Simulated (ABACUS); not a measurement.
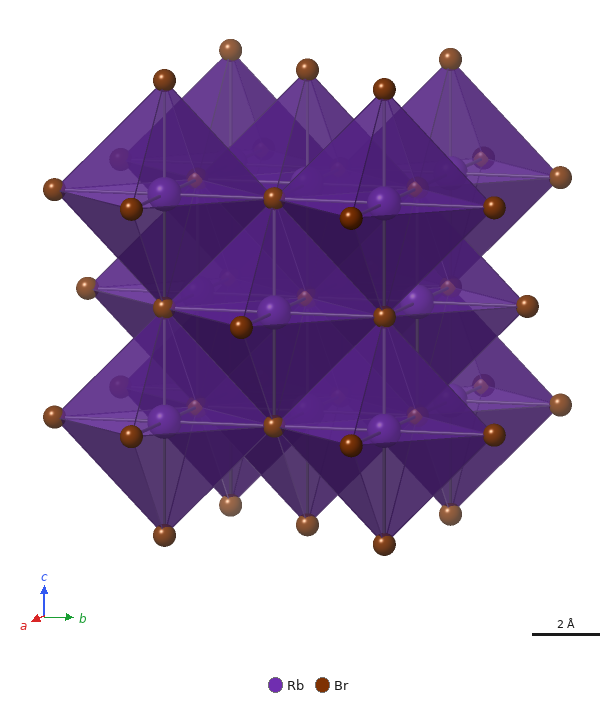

Fig. 1: The input geometry (polyhedral view of the cell 4 times as large as that of the calculation, set on its symmetry axes, seen slightly off an axis; polyhedra are completed across the faces of the cell).

# Geometry relaxation, with input and output: RbBr (part 1 of 3)

System: RbBr (Fm-3m, 2 atoms in the cell).
Method: Kohn-Sham DFT of a periodic cell, PBE, PseudoDojo NC SR 0.4.1 PBE standard, no spin polarisation (ABACUS 3.10.1).

The structure derives from an entry of the Crystallography Open Database.

### What the program printed
```
ABACUS v3.10.1

               Atomic-orbital Based Ab-initio Computation at UStc

 ------------------------------------------------------------------------------------

 READING GENERAL INFORMATION
                           global_out_dir = OUT.RbBr/
                           global_in_card = INPUT
                               pseudo_dir = ./
                              orbital_dir = ./
                                    DSIZE = 4
                                    GSIZE = 1

 READING UNITCELL INFORMATION
                                    ntype = 2
                  lattice constant (Bohr) = 1.88973
              lattice constant (Angstrom) = 1

 READING ATOM TYPE 1
                               atom label = Rb
                      L=0, number of zeta = 2
                      L=1, number of zeta = 1
             number of atom for this type = 1

 READING ATOM TYPE 2
                               atom label = Br
                      L=0, number of zeta = 1
                      L=1, number of zeta = 1
             number of atom for this type = 1

                        TOTAL ATOM NUMBER = 2
DIRECT COORDINATES
    atom                   x                   y                   z     mag                  vx                  vy                  vz
taud_Rb1            0.0000000000        0.0000000000        0.0000000000  0.0000        0.0000000000        0.0000000000        0.0000000000
taud_Br1            0.5000000000        0.5000000000        0.5000000000  0.0000        0.0000000000        0.0000000000        0.0000000000

                          Volume (Bohr^3) = 543.211
                             Volume (A^3) = 80.4955

 Lattice vectors: (Cartesian coordinate: in unit of a_0)
             +4.84651                  +0                  +0
             +2.42325             +4.1972                  +0
             +2.42325            +1.39907            +3.95716
 Reciprocal vectors: (Cartesian coordinate: in unit of 2 pi/a_0)
            +0.206334           -0.119127          -0.0842355
                   -0           +0.238254          -0.0842355
                   +0                  -0           +0.252707
 The esolver type has been set to : ksdft_lcao

                PAO radial cut off (Bohr) = 10

 Read in pseudopotential file is Rb.upf
                     pseudopotential type = NC
          exchange-correlation functional = PBE
                 nonlocal core correction = 1
                        valence electrons = 9
                                     lmax = 2
                           number of zeta = 3
                     number of projectors = 6
                           L of projector = 0
                           L of projector = 0
                           L of projector = 1
                           L of projector = 1
                           L of projector = 2
                           L of projector = 2
                PAO radial cut off (Bohr) = 10

 Read in pseudopotential file is Br.upf
                     pseudopotential type = NC
          exchange-correlation functional = PBE
                 nonlocal core correction = 1
                        valence electrons = 7
                                     lmax = 2
                           number of zeta = 2
                     number of projectors = 6
                           L of projector = 0
                           L of projector = 0
                           L of projector = 1
                           L of projector = 1
                           L of projector = 2
                           L of projector = 2
     initial pseudo atomic orbital number = 9

 SETUP THE ELECTRONS NUMBER
            electron number of element Rb = 9
      total electron number of element Rb = 9
            electron number of element Br = 7
      total electron number of element Br = 7
            AUTOSET number of electrons:  = 16
                           occupied bands = 8
                                   NLOCAL = 9
                                   NBANDS = 9
                                   NBANDS = 9
                                   NLOCAL = 9

%%%%%%%%%%%%%%%%%%%%%%%%%%%%%%%%%%%%%%%%%%%%%%%%%%%%%%%%%%%%%%%%%%%%%%%%%%%%%%%%%%%%%%%%%%%%%%%%%%%%%%%%%%
 Warning: the number of valence electrons in pseudopotential > 1 for Rb: [Kr] 5s1
 Pseudopotentials with additional electrons can yield (more) accurate outcomes, but may be less efficient.
 If you're confident that your chosen pseudopotential is appropriate, you can safely ignore this warning.
%%%%%%%%%%%%%%%%%%%%%%%%%%%%%%%%%%%%%%%%%%%%%%%%%%%%%%%%%%%%%%%%%%%%%%%%%%%%%%%%%%%%%%%%%%%%%%%%%%%%%%%%%%

 SETUP THE PLANE WAVE BASIS
 energy cutoff for charge/potential (unit:Ry) = 400
            fft grid for charge/potential = [ 60, 60, 60 ]
                        fft grid division = [ 3, 3, 3 ]
        big fft grid for charge/potential = [ 20, 20, 20 ]
                                     nbxx = 2000
                                     nrxx = 54000

 SETUP PLANE WAVES FOR CHARGE/POTENTIAL
                    number of plane waves = 73265
                         number of sticks = 2335

 PARALLEL PW FOR CHARGE/POTENTIAL
     PROC   COLUMNS(POT)             PW
        1            584          18316
        2            584          18316
        3            584          18317
        4            583          18316
 --------------- sum -------------------
        4           2335          73265
                            number of |g| = 566
                                  max |g| = 36.1664
                                  min |g| = 0.0638606

----------- Double Check Mixing Parameters Begin ------------
mixing_type: broyden
mixing_beta: 0.7
mixing_gg0: 1
mixing_gg0_min: 0.1
mixing_ndim: 8
----------- Double Check Mixing Parameters End ------------

 LATTICE VECTORS: (CARTESIAN COORDINATE: IN UNIT OF A0)
             +4.84651                  +0                  +0
             +2.42325             +4.1972                  +0
             +2.42325            +1.39907            +3.95716
                       right hand lattice = 1
                                   NORM_A = 4.84651
                                   NORM_B = 4.84651
                                   NORM_C = 4.84651
                           ALPHA (DEGREE) = 60
                           BETA  (DEGREE) = 60
                           GAMMA (DEGREE) = 60

 The lattice vectors have been changed (STRU_SIMPLE.cif)

(for optimal symmetric configuration:)
                             BRAVAIS TYPE = 3
                     BRAVAIS LATTICE NAME = 03. Cubic F (face-centered)
                                    ibrav = 3
                                    IBRAV = 3
                                  BRAVAIS = FACE CENTERED CUBIC
                       LATTICE CONSTANT A = 6.854
Original cell was already a primitive cell.
                        ROTATION MATRICES = 48
              PURE POINT GROUP OPERATIONS = 48
                   SPACE GROUP OPERATIONS = 48
                              POINT GROUP = O_h
               POINT GROUP IN SPACE GROUP = O_h

 SETUP K-POINTS
                                    nspin = 1
                   Input type of k points = Monkhorst-Pack(Gamma)
                                   nkstot = 216
                       right hand lattice = 1
(for reciprocal lattice: )
                             BRAVAIS TYPE = 2
                     BRAVAIS LATTICE NAME = 02. Cubic I (body-centered)
                                    ibrav = 2
                       right hand lattice = 1
(for k-lattice: )
                             BRAVAIS TYPE = 2
                     BRAVAIS LATTICE NAME = 02. Cubic I (body-centered)
                                    ibrav = 2
                       right hand lattice = 1
                        ROTATION MATRICES = 48
                               nkstot_ibz = 16
K-POINTS REDUCTION ACCORDING TO SYMMETRY
     IBZ    DIRECT_X    DIRECT_Y    DIRECT_Z  WEIGHT  ibz2bz
       1  0.00000000  0.00000000  0.00000000  0.0046       0
       2  0.16666667  0.16666667  0.16666667  0.0370       1
       3  0.33333333  0.33333333  0.33333333  0.0370       2
       4  0.50000000  0.50000000  0.50000000  0.0185       3
       5  0.16666667  0.16666667  0.00000000  0.0278       7
       6  0.33333333  0.33333333  0.16666667  0.1111       8
       7  0.50000000  0.50000000  0.33333333  0.1111       9
       8  0.50000000  0.33333333  0.33333333  0.1111      10
       9  0.33333333  0.16666667  0.16666667  0.0556      11
      10  0.33333333  0.33333333  0.00000000  0.0278      14
      11  0.50000000  0.50000000  0.16666667  0.1111      15
      12 -0.33333333  0.33333333  0.33333333  0.0556      16
      13  0.50000000  0.50000000  0.00000000  0.0139      21
      14  0.50000000  0.33333333  0.16666667  0.1111      51
      15  0.50000000  0.33333333 -0.33333333  0.1111      52
      16  0.50000000  0.33333333 -0.16666667  0.0556      58

                               nkstot now = 16
[... K-POINTS DIRECT COORDINATES: 16 rows ...]

           k-point number in this process = 16
       minimum distributed K point number = 16
[... stars of the k points ...]

[... K-POINTS CARTESIAN COORDINATES: 16 rows ...]

[... K-POINTS DIRECT COORDINATES: 16 rows ...]

 SETUP PLANE WAVES FOR WAVE FUNCTIONS
     energy cutoff for wavefunc (unit:Ry) = 100
              fft grid for wave functions = [ 60, 60, 60 ]
                    number of plane waves = 10969
                         number of sticks = 649

 PARALLEL PW FOR WAVE FUNCTIONS
     PROC   COLUMNS(POT)             PW
        1            163           2745
        2            162           2741
        3            162           2742
        4            162           2741
 --------------- sum -------------------
        4            649          10969

 SET NONLOCAL PSEUDOPOTENTIAL PROJECTORS
 SET NONLOCAL PSEUDOPOTENTIAL PROJECTORS
 max number of nonlocal projetors among all species is 6

 -------------------------------------------
 STEP OF RELAXATION : 1
 -------------------------------------------

 SETUP SEARCHING RADIUS FOR PROGRAM TO SEARCH ADJACENT ATOMS
                  longest orb rcut (Bohr) = 10
   longest nonlocal projector rcut (Bohr) = 1.94
                     search radius (Bohr) = 23.9
              searching radius is (Bohr)) = 23.9
         searching radius unit is (Bohr)) = 1.89
                         PeriodicBoundary = 1
                        Radius(unit:lat0) = 12.6
                                   glayer = [ 5, 5, 5 ]
                             glayer_minus = [ 4, 4, 4 ]

Find the coordinate range of the input atom(unit:lat0).
                                  min_tau = [ -38.8, -22.4, -15.8 ]
                                  max_tau = [ 43.6, 25.2, 17.8 ]
                                BoxNumber = [ 9, 9, 9 ]

 SETUP EXTENDED REAL SPACE GRID FOR GRID INTEGRATION
                          real space grid = [ 60, 60, 60 ]
                 big cell numbers in grid = [ 20, 20, 20 ]
             meshcell numbers in big cell = [ 3, 3, 3 ]
                        extended fft grid = [ 27, 27, 27 ]
                dimension of extened grid = [ 75, 75, 75 ]
                            UnitCellTotal = 125
              Atom number in sub-FFT-grid = 2
    Local orbitals number in sub-FFT-grid = 9
                                ParaV.nnr = 1099
                                 init_chg = atomic

 LCAO ALGORITHM --------------- ION=   1  ELEC=   1--------------------------------

 Density error is 0.0799684318605
----------------------------------------------------------
     Energy           Rydberg                 eV
----------------------------------------------------------
 E_KohnSham     -85.8080553321       -1167.4784868165
 E_Harris       -85.1877545328       -1159.0388614716
 E_Fermi        0.1436008141         1.9537893088
----------------------------------------------------------

 LCAO ALGORITHM --------------- ION=   1  ELEC=   2--------------------------------

 Density error is 0.0289636766474
----------------------------------------------------------
     Energy           Rydberg                 eV
----------------------------------------------------------
 E_KohnSham     -85.8071096498       -1167.4656201477
 E_Harris       -85.6113608777       -1164.8023214710
 E_Fermi        0.3022442137         4.1122434933
----------------------------------------------------------

 LCAO ALGORITHM --------------- ION=   1  ELEC=   3--------------------------------

 Density error is 0.00517987972338
----------------------------------------------------------
     Energy           Rydberg                 eV
----------------------------------------------------------
 E_KohnSham     -85.8084974245       -1167.4845017917
 E_Harris       -85.8182594882       -1167.6173214825
 E_Fermi        0.3086583435         4.1995122067
----------------------------------------------------------

 LCAO ALGORITHM --------------- ION=   1  ELEC=   4--------------------------------

 Density error is 0.000695483275004
----------------------------------------------------------
     Energy           Rydberg                 eV
----------------------------------------------------------
 E_KohnSham     -85.8084935629       -1167.4844492512
 E_Harris       -85.8059389726       -1167.4496922679
 E_Fermi        0.3094650089         4.2104874524
----------------------------------------------------------

 LCAO ALGORITHM --------------- ION=   1  ELEC=   5--------------------------------

 Density error is 0.000351884277914
----------------------------------------------------------
     Energy           Rydberg                 eV
----------------------------------------------------------
 E_KohnSham     -85.8084947430       -1167.4844653076
 E_Harris       -85.8122066287       -1167.5349681030
 E_Fermi        0.3098238678         4.2153699787
----------------------------------------------------------

 LCAO ALGORITHM --------------- ION=   1  ELEC=   6--------------------------------

 Density error is 1.39540979066e-05
----------------------------------------------------------
     Energy           Rydberg                 eV
----------------------------------------------------------
 E_KohnSham     -85.8084950077       -1167.4844689094
 E_Harris       -85.8085670772       -1167.4854494655
 E_Fermi        0.3096123798         4.2124925372
----------------------------------------------------------

 LCAO ALGORITHM --------------- ION=   1  ELEC=   7--------------------------------

 Density error is 9.68764213968e-07
----------------------------------------------------------
     Energy           Rydberg                 eV
----------------------------------------------------------
 E_KohnSham     -85.8084950082       -1167.4844689155
 E_Harris       -85.8085012605       -1167.4845539833
 E_Fermi        0.3096023613         4.2123562283
----------------------------------------------------------

 LCAO ALGORITHM --------------- ION=   1  ELEC=   8--------------------------------

 Density error is 3.03155119724e-07
----------------------------------------------------------
     Energy           Rydberg                 eV
----------------------------------------------------------
 E_KohnSham     -85.8084950082       -1167.4844689155
 E_Harris       -85.8084981064       -1167.4845110688
 E_Fermi        0.3096017546         4.2123479734
----------------------------------------------------------

 LCAO ALGORITHM --------------- ION=   1  ELEC=   9--------------------------------

 Density error is 8.00128233373e-09
----------------------------------------------------------
     Energy           Rydberg                 eV
----------------------------------------------------------
 E_KohnSham     -85.8084950082       -1167.4844689155
 E_KS(sigma->0) -85.8084950082       -1167.4844689155
 E_Harris       -85.8084950541       -1167.4844695406
 E_band         -7.2773200345        -99.0130186389
 E_one_elec     -19.6741131956       -267.6800425572
 E_Hartree      15.2746128723        207.8217698070
 E_xc           -24.7900895605       -337.2864719526
 E_Ewald        -56.6189051244       -770.3397242127
 E_entropy(-TS) -0.0000000000        -0.0000000000
 E_descf        0.0000000000         0.0000000000
 E_exx          0.0000000000         0.0000000000
 E_Fermi        0.3096016276         4.2123462448
----------------------------------------------------------

 charge density convergence is achieved
 final etot is -1167.4844689 eV
 EFERMI = 4.2123462448 eV

 STATE ENERGY(eV) AND OCCUPATIONS    NSPIN == 1
[... levels at 16 further k points ...]
```

The PBE cell relaxation behind this (2 atoms in its input) took 9.4 s on 4 MPI ranks of Intel Xeon Platinum 8259CL (Skylake/Cascade Lake). The host was shared with other jobs, which can slow a run.
